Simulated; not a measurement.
**Geometry relaxation of Ta16S (part 1 of 2)**

- system: Ta16S (slab, 17 atoms in the cell)
- method: DFT PBE, scalar-relativistic, plane waves, PAW, PAW set soft_1, no spin polarisation

The structure derives from an entry of the Crystallography Open Database. The input holds or restrains some coordinates. Forces given for the steps count only the free coordinates.

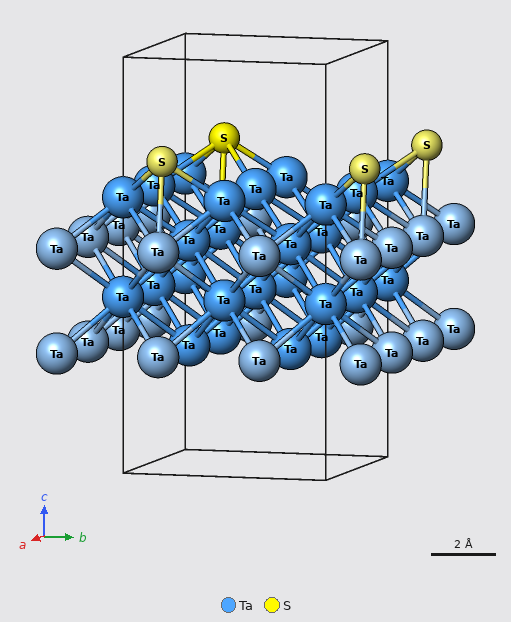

*The starting structure (ball-and-stick view of the cell of the calculation, with the vacuum cut short, seen slightly off an axis; neighbours outside the cell are drawn fainter). An atom can appear more than once, as a periodic image.*

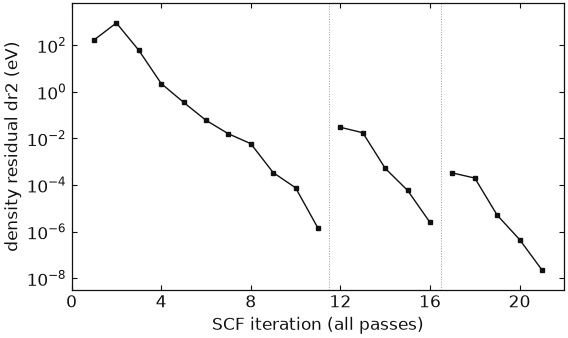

*Convergence of the self-consistent field: density residual dr2 against the SCF iteration. The dotted lines part the SCF passes of the relaxation: geometry steps, rejected trials and re-solves on a re-selected basis.*

The passes take 11, 5 and 5 iterations.

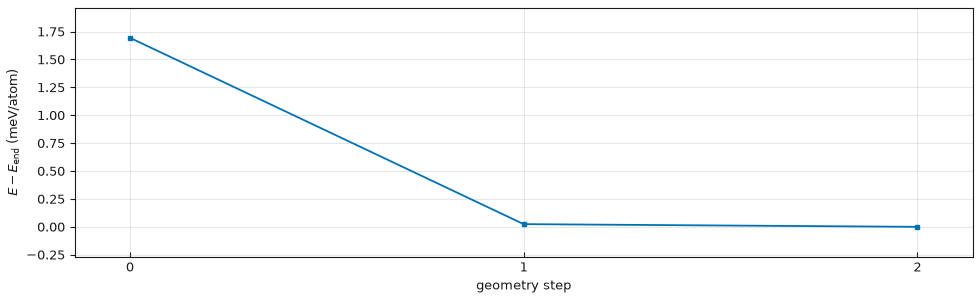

*Progress of the restrained relaxation, step by step (the first geometry is step 0 here and step 1 in the log).*

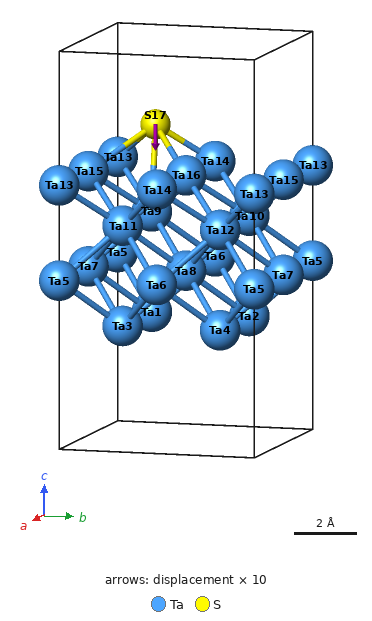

*The starting structure with the displacements as pink arrows, magnified 10 times (ball-and-stick view of the cell of the calculation, with the vacuum cut short, seen slightly off an axis).*

The largest move is that of S17, 0.088 Å. Ta stays in place. The lattice vectors keep their values. Among the contacts that change: Ta9–S17 2.844 → 2.756 Å, Ta13–S17 2.459 → 2.412 Å, Ta15–S17 2.966 → 2.928 Å. Among the angles that change: Ta13–S17–Ta16 119.5° → 122.7°, Ta13–S17–Ta14 84.9° → 86.9°. After 2 geometry steps the energy has fallen by 1.7 meV per atom. Largest force component: 0.63 eV/Å at the start, 0.001 eV/Å at the end. (Atoms are counted from 1 in the order of the input.)

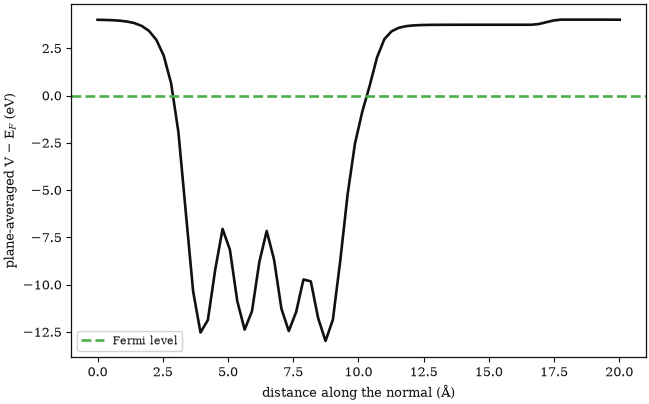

*Plane average of the electrostatic potential energy of an electron across the cell, from the Fermi level.*

The vacuum level lies 3.74 eV above the Fermi level on the upper side and 4.02 eV on the lower.

These pictures come from the run below.

**Input file**
```yaml
crystal:
  lattice:
    - [6.6379342675, 0.0, 0.0]
    - [0.0, 6.6379342675, 0.0]
    - [0.0, 0.0, 20.2996557315]
  atoms:
    - { symbol: Ta, position: [0.25, 0.25, 0.1970476767] }
    - { symbol: Ta, position: [0.25, 0.75, 0.1970476767] }
    - { symbol: Ta, position: [0.75, 0.25, 0.1970476767] }
    - { symbol: Ta, position: [0.75, 0.75, 0.1970476767] }
    - { symbol: Ta, position: [0.0, 0.0, 0.2787970221] }
    - { symbol: Ta, position: [0.0, 0.5, 0.2787970221] }
    - { symbol: Ta, position: [0.5, 0.0, 0.2787970221] }
    - { symbol: Ta, position: [0.5, 0.5, 0.2787970221] }
    - { symbol: Ta, position: [0.25, 0.25, 0.3599139031] }
    - { symbol: Ta, position: [0.25, 0.75, 0.3599139031] }
    - { symbol: Ta, position: [0.75, 0.25, 0.3599139031] }
    - { symbol: Ta, position: [0.75, 0.75, 0.3599139031] }
    - { symbol: Ta, position: [0.0, 0.0, 0.4334879294] }
    - { symbol: Ta, position: [0.0, 0.5, 0.4334879294] }
    - { symbol: Ta, position: [0.5, 0.0, 0.4334879294] }
    - { symbol: Ta, position: [0.5, 0.5, 0.4334879294] }
    - { symbol: S, position: [0.1875, 0.25, 0.4985136628] }
basis:
  ecutwfc: 420
kpoints:
  mp_grid: { grid: [4, 4, 1] }
hamiltonian:
  xc: pbe
  pseudopotentials: { kind: paw, paw: { folder: soft_1 } }
scf:
  occupations: { method: gaussian, width: 0.1 }
output:
  forces: true
  eigenvalues: true
relax:
  adjacent_minimum: "off"
  f_tol: 0.025
  max_steps: 16
  constraints:
    - { sites: [0, 1, 2, 3, 4, 5, 6, 7, 8, 9, 10, 11, 12, 13, 14, 15] }
    - { sites: [16], fix: xy }
efield:
  axis: 3
  dipole_correction: true
  ramp_width: 0.04
```

Launched with:
```bash
dft run input.yaml --threads 4 --pin off --max-ram 12288MiB --backend cpu --events-out ev --progress --plain --runs-dir out
```

**Output**
```
Engine: dft, x86_64-unknown-linux-gnu
Pseudopotentials: kind: paw
Pseudopotential: Ta, paw, valence charge 13, recommended cutoff 420 eV (normal), [file]
Pseudopotential: S, paw, valence charge 6, recommended cutoff 420 eV (normal), [file]
Functional definition: PBE
  parameter kappa = 0.804
  parameter beta = 0.06672455060314922
  exchange = pbe_x(kappa = kappa, mu = beta*pi^2/3)
  correlation = pbe_c(beta = beta)
Crystal: 17 atoms, lattice volume = 894.447 Å³
Basis set: ecut = 420 eV, 17475 PW (Γ), exchange–correlation on 90×90×288 points (8 copies of the dense FFT grid, shifted against one another)
Bands: 129, of which v1, the nominal top of the filled ones, is band 107 counted from 1 (106 counted from 0)
Symmetry: 2 space group operations
Space group: Pm (ITA 6), of the structure as read, at distance tolerance 9.6e-5 Å
k-points: 9 of 16 (time reversal used)
Non-local potential: Ta, projectors of the file, l = 0: 3, l = 1: 2, l = 2: 2, l = 3: 1
Non-local potential: S, projectors of the file, l = 0: 2, l = 1: 2, l = 2: 1
PAW form: soft (Blöchl's): semilocal exchange-correlation on the pseudo side does not see the compensation charge
PAW one-centre angular grid: Ta, 590 points (default); XC on 64 Gauss nodes
PAW one-centre angular grid: S, 110 points (default); XC on 64 Gauss nodes
Initial density: superposition of atomic densities (neutral atoms: chi_scale 0, normalization atom)
Initial wavefunctions: pseudopotential atomic-orbital guess
Functional: x = pbe(κ = 0.804, μ = 0.2195149727645171), c = pbe(β = 0.06672455060314922)
SCF iter   1: F=—  HF=-159839.673894 eV  |F-HF|=—  |Δ(HF+E_count)|=         —  Δρ=4.58e-2  dr2=1.67e2  ethr=3.10e-3  p=0.000 e·Å  D=2.32e-6 V/Å  ΔV_dip=-0.00 eV  dr2_dipole=5.10e0  V_vac-E_F(+/−)=6.72/6.72 eV  ⟨swp⟩=10.0  Hψ=6016  notcnv=0
efield: sawtooth ramp at fractional position 0.8278 (placed from the atoms, in the widest stretch of the axis that holds none; the zero of the levels goes with the place), width 0.0400; the density the first Hamiltonian is built on has a dipole p = 0.000 e·Å; the dipole correction subtracts the counter field D = 2.32e-6 V/Å, which shifts the + side's vacuum level by -0.00 eV against the − side's; the planar-averaged density in the ramp window peaks in size at 2.4e-6 e/Å³
preconditioner: auto → LDOS  [metal: Δε(μ)=0.010 eV  Ē_g=4.616 eV  σ=0.100 eV  W_gap=0.06  n_scr=160 (ndim 8)  ℏωp=11.5 eV  f_vac=0.544  D(μ)=15.61/eV (n_scr^D=74)  β→1.0]
SCF iter   2: F=—  HF=-159851.145152 eV  |F-HF|=—  |Δ(HF+E_count)|=    1.15e1  Δρ=6.71e-2  dr2=8.99e2  ethr=3.10e-3  p=-1.190 e·Å  D=-2.41e-1 V/Å  ΔV_dip=4.89 eV  dr2_dipole=3.67e2  V_vac-E_F(+/−)=3.42/-1.46 eV  ⟨swp⟩=15.0  Hψ=8783  notcnv=0  defer=76  recentre
SCF iter   3: F=—  HF=-159827.047067 eV  |F-HF|=—  |Δ(HF+E_count)|=    2.41e1  Δρ=2.61e-2  dr2=6.06e1  ethr=3.10e-3  p=-0.105 e·Å  D=-2.11e-2 V/Å  ΔV_dip=0.43 eV  dr2_dipole=2.41e0  V_vac-E_F(+/−)=5.79/5.38 eV  ⟨swp⟩=11.1  Hψ=5187  notcnv=0  defer=71
SCF iter   4: F=—  HF=-159822.412416 eV  |F-HF|=—  |Δ(HF+E_count)|=    4.63e0  Δρ=7.57e-3  dr2=2.27e0  ethr=3.10e-3  p=0.308 e·Å  D=6.24e-2 V/Å  ΔV_dip=-1.27 eV  dr2_dipole=3.77e-2  V_vac-E_F(+/−)=3.88/5.13 eV  ⟨swp⟩=6.1  Hψ=2141  notcnv=0  defer=87
SCF iter   5: F=—  HF=-159822.246116 eV  |F-HF|=—  |Δ(HF+E_count)|=   1.66e-1  Δρ=2.17e-3  dr2=3.53e-1  ethr=1.06e-3  p=0.047 e·Å  D=9.46e-3 V/Å  ΔV_dip=-0.19 eV  dr2_dipole=9.17e-2  V_vac-E_F(+/−)=3.82/4.01 eV  ⟨swp⟩=2.8  Hψ=1697  notcnv=0  defer=85
SCF iter   6: F=—  HF=-159822.240835 eV  |F-HF|=—  |Δ(HF+E_count)|=   5.28e-3  Δρ=9.02e-4  dr2=5.98e-2  ethr=1.65e-4  p=-0.071 e·Å  D=-1.44e-2 V/Å  ΔV_dip=0.29 eV  dr2_dipole=1.70e-2  V_vac-E_F(+/−)=3.80/3.51 eV  ⟨swp⟩=2.3  Hψ=1535  notcnv=0  defer=85
SCF iter   7: F=—  HF=-159822.233433 eV  |F-HF|=—  |Δ(HF+E_count)|=   7.40e-3  Δρ=2.72e-4  dr2=1.58e-2  ethr=2.79e-5  p=-0.032 e·Å  D=-6.46e-3 V/Å  ΔV_dip=0.13 eV  dr2_dipole=1.13e-2  V_vac-E_F(+/−)=3.78/3.65 eV  ⟨swp⟩=2.3  Hψ=1500  notcnv=0  defer=85
SCF iter   8: F=—  HF=-159822.231356 eV  |F-HF|=—  |Δ(HF+E_count)|=   2.08e-3  Δρ=2.01e-4  dr2=5.94e-3  ethr=7.38e-6  p=0.015 e·Å  D=3.12e-3 V/Å  ΔV_dip=-0.06 eV  dr2_dipole=1.68e-3  V_vac-E_F(+/−)=3.78/3.84 eV  ⟨swp⟩=3.2  Hψ=1432  notcnv=0  defer=81
SCF iter   9: F=—  HF=-159822.231484 eV  |F-HF|=—  |Δ(HF+E_count)|=   1.28e-4  Δρ=9.75e-5  dr2=3.41e-4  ethr=2.77e-6  p=0.046 e·Å  D=9.31e-3 V/Å  ΔV_dip=-0.19 eV  dr2_dipole=3.83e-6  V_vac-E_F(+/−)=3.80/3.99 eV  ⟨swp⟩=3.1  Hψ=1649  notcnv=0  defer=79
SCF iter  10: F=—  HF=-159822.231579 eV  |F-HF|=—  |Δ(HF+E_count)|=   9.49e-5  Δρ=3.02e-5  dr2=7.59e-5  ethr=1.60e-7  p=0.053 e·Å  D=1.06e-2 V/Å  ΔV_dip=-0.22 eV  dr2_dipole=4.76e-6  V_vac-E_F(+/−)=3.79/4.01 eV  ⟨swp⟩=3.2  Hψ=1807  notcnv=0  defer=78
SCF iter  11: F=-159822.231575 eV  HF=-159822.231575 eV  |F-HF|=3.16e-7  |Δ(HF+E_count)|=   3.27e-6  Δρ=7.45e-6  dr2=1.41e-6  ethr=7.30e-9  p=0.053 e·Å  D=1.07e-2 V/Å  ΔV_dip=-0.22 eV  dr2_dipole=1.71e-8  V_vac-E_F(+/−)=3.79/4.01 eV  ⟨swp⟩=22.7  Hψ=7085  notcnv=0
SCF 1 converged in 11 iterations: F = -159822.231575 eV  dr2 = 1.41e-6
  greatest PAW one-centre occupation: 0.999 electrons in one spin orbital (limit 2), on the Ta atom at site 7 (counted from 0), in its partial waves of l = 0
relax step   1: F+E_penalty+E_count = -159822.23157511 eV  Δ(F+E_penalty+E_count) = +0.000e0 eV  max|allowed force component| = 6.345e-1 eV/Å  Δτ_max = 0.0000 Å  (11 SCF iters, dr2 threshold 1.56e-5 eV, accepted)
Initial density: handed on by an earlier stage of this run
Initial wavefunctions: those handed on with the density
iter 1 solved again at ethr=1.15e-5 eV; its pass at ethr=3.10e-3 eV (dr2=2.46e-2 eV) is discarded
SCF iter   1: F=—  HF=-159822.265346 eV  |F-HF|=—  |Δ(HF+E_count)|=         —  Δρ=1.16e-3  dr2=3.00e-2  ethr=1.15e-5  p=0.053 e·Å  D=1.07e-2 V/Å  ΔV_dip=-0.22 eV  dr2_dipole=6.41e-4  V_vac-E_F(+/−)=3.80/4.02 eV  ⟨swp⟩=3.0  Hψ=3848  notcnv=0  defer=69
efield: sawtooth ramp at fractional position 0.8278 (handed on by an earlier solve), width 0.0400; the density the first Hamiltonian is built on has a dipole p = 0.053 e·Å; the dipole correction subtracts the counter field D = 1.07e-2 V/Å, which shifts the + side's vacuum level by -0.22 eV against the − side's; the planar-averaged density in the ramp window peaks in size at 6.9e-6 e/Å³
preconditioner: auto → LDOS  [metal: Δε(μ)=0.039 eV  Ē_g=3.768 eV  σ=0.100 eV  W_gap=0.22  n_scr=160 (ndim 8)  ℏωp=11.5 eV  f_vac=0.550  D(μ)=13.55/eV (n_scr^D=74)  β→1.0]
SCF iter   2: F=—  HF=-159822.264145 eV  |F-HF|=—  |Δ(HF+E_count)|=   1.20e-3  Δρ=8.75e-4  dr2=1.75e-2  ethr=1.15e-5  p=0.079 e·Å  D=1.60e-2 V/Å  ΔV_dip=-0.33 eV  dr2_dipole=1.86e-3  V_vac-E_F(+/−)=3.69/4.01 eV  ⟨swp⟩=3.0  Hψ=1842  notcnv=0  defer=69
SCF iter   3: F=—  HF=-159822.260058 eV  |F-HF|=—  |Δ(HF+E_count)|=   4.09e-3  Δρ=1.58e-4  dr2=5.20e-4  ethr=8.16e-6  p=0.065 e·Å  D=1.31e-2 V/Å  ΔV_dip=-0.27 eV  dr2_dipole=3.04e-5  V_vac-E_F(+/−)=3.75/4.01 eV  ⟨swp⟩=3.0  Hψ=1542  notcnv=0  defer=69
SCF iter   4: F=—  HF=-159822.259972 eV  |F-HF|=—  |Δ(HF+E_count)|=   8.65e-5  Δρ=4.08e-5  dr2=5.86e-5  ethr=2.43e-7  p=0.067 e·Å  D=1.36e-2 V/Å  ΔV_dip=-0.28 eV  dr2_dipole=1.31e-5  V_vac-E_F(+/−)=3.74/4.02 eV  ⟨swp⟩=3.0  Hψ=1901  notcnv=0  defer=69
SCF iter   5: F=-159822.259973 eV  HF=-159822.259974 eV  |F-HF|=2.73e-7  |Δ(HF+E_count)|=   1.70e-6  Δρ=1.21e-5  dr2=2.49e-6  ethr=1.18e-8  p=0.067 e·Å  D=1.36e-2 V/Å  ΔV_dip=-0.28 eV  dr2_dipole=5.85e-7  V_vac-E_F(+/−)=3.74/4.02 eV  ⟨swp⟩=17.6  Hψ=5438  notcnv=0
SCF 2 converged in 5 iterations: F = -159822.259973 eV  dr2 = 2.49e-6
relax step   2: F+E_penalty+E_count = -159822.25997323 eV  Δ(F+E_penalty+E_count) = -2.840e-2 eV  max|allowed force component| = 8.043e-2 eV/Å  Δτ_max = 0.0985 Å  (5 SCF iters, dr2 threshold 2.52e-5 eV, accepted)
SCF iter   1: F=—  HF=-159822.260560 eV  |F-HF|=—  |Δ(HF+E_count)|=         —  Δρ=1.20e-4  dr2=3.30e-4  ethr=1.46e-6  p=0.067 e·Å  D=1.36e-2 V/Å  ΔV_dip=-0.28 eV  dr2_dipole=7.54e-6  V_vac-E_F(+/−)=3.74/4.01 eV  ⟨swp⟩=3.0  Hψ=2154  notcnv=0  defer=1
efield: sawtooth ramp at fractional position 0.8278 (handed on by an earlier solve), width 0.0400; the density the first Hamiltonian is built on has a dipole p = 0.067 e·Å; the dipole correction subtracts the counter field D = 1.36e-2 V/Å, which shifts the + side's vacuum level by -0.28 eV against the − side's; the planar-averaged density in the ramp window peaks in size at 6.4e-6 e/Å³
preconditioner: auto → LDOS  [metal: Δε(μ)=0.041 eV  Ē_g=3.765 eV  σ=0.100 eV  W_gap=0.23  n_scr=160 (ndim 8)  ℏωp=11.5 eV  f_vac=0.550  D(μ)=13.39/eV (n_scr^D=74)  β→1.0]
SCF iter   2: F=—  HF=-159822.260542 eV  |F-HF|=—  |Δ(HF+E_count)|=   1.88e-5  Δρ=9.38e-5  dr2=1.99e-4  ethr=1.54e-7  p=0.064 e·Å  D=1.30e-2 V/Å  ΔV_dip=-0.26 eV  dr2_dipole=1.61e-5  V_vac-E_F(+/−)=3.75/4.02 eV  ⟨swp⟩=3.0  Hψ=2090  notcnv=0  defer=1
SCF iter   3: F=—  HF=-159822.260488 eV  |F-HF|=—  |Δ(HF+E_count)|=   5.33e-5  Δρ=1.55e-5  dr2=5.08e-6  ethr=9.31e-8  p=0.066 e·Å  D=1.34e-2 V/Å  ΔV_dip=-0.27 eV  dr2_dipole=5.77e-7  V_vac-E_F(+/−)=3.74/4.02 eV  ⟨swp⟩=3.0  Hψ=1517  notcnv=0  defer=1
SCF iter   4: F=—  HF=-159822.260384 eV  |F-HF|=—  |Δ(HF+E_count)|=   1.05e-4  Δρ=3.84e-6  dr2=4.57e-7  ethr=2.38e-9  p=0.066 e·Å  D=1.33e-2 V/Å  ΔV_dip=-0.27 eV  dr2_dipole=1.13e-7  V_vac-E_F(+/−)=3.74/4.02 eV  ⟨swp⟩=3.0  Hψ=1975  notcnv=0  defer=1
SCF iter   5: F=-159822.260384 eV  HF=-159822.260384 eV  |F-HF|=5.82e-11  |Δ(HF+E_count)|=   1.08e-7  Δρ=1.14e-6  dr2=2.26e-8  ethr=4.67e-11  p=0.066 e·Å  D=1.33e-2 V/Å  ΔV_dip=-0.27 eV  dr2_dipole=5.98e-9  V_vac-E_F(+/−)=3.74/4.02 eV  ⟨swp⟩=11.9  Hψ=5067  notcnv=0
SCF 3 converged in 5 iterations: F = -159822.260384 eV  dr2 = 2.26e-8
relax step   3: F+E_penalty+E_count = -159822.26038361 eV  Δ(F+E_penalty+E_count) = -4.104e-4 eV  max|allowed force component| = 1.050e-3 eV/Å  Δτ_max = 0.0101 Å  (5 SCF iters, accepted)
SCF converged after 5 iterations
Free energy (F): -159822.260384 eV
Harris-Foulkes:  -159822.260384 eV  (|F-HF|=5.82e-11)
Internal energy: -159822.193367 eV  (E = F + TS)
E sigma→0 (E₀):  -159822.226875 eV
Entropy (-TS):   -0.067016 eV (-3.942 meV/atom)
Fermi energy:    3.905375 eV
Dipole field:    D = 0.013359 V/Å  (p = 0.066034 e·Å, saw-weighted, corrected)
Work function:   Φ+ = 3.7445 eV   Φ− = 4.0157 eV
Levels:          The Fermi level and band energies are counted from a zero that moves with the ramp; work functions are not
```

The PBE relaxation behind this (17 atoms in its input) took 73 s of wall time on 4 threads of Intel Xeon Platinum 8259CL (Skylake/Cascade Lake), with a peak memory of 2.6 GiB. The host was shared, and the program was a development build.
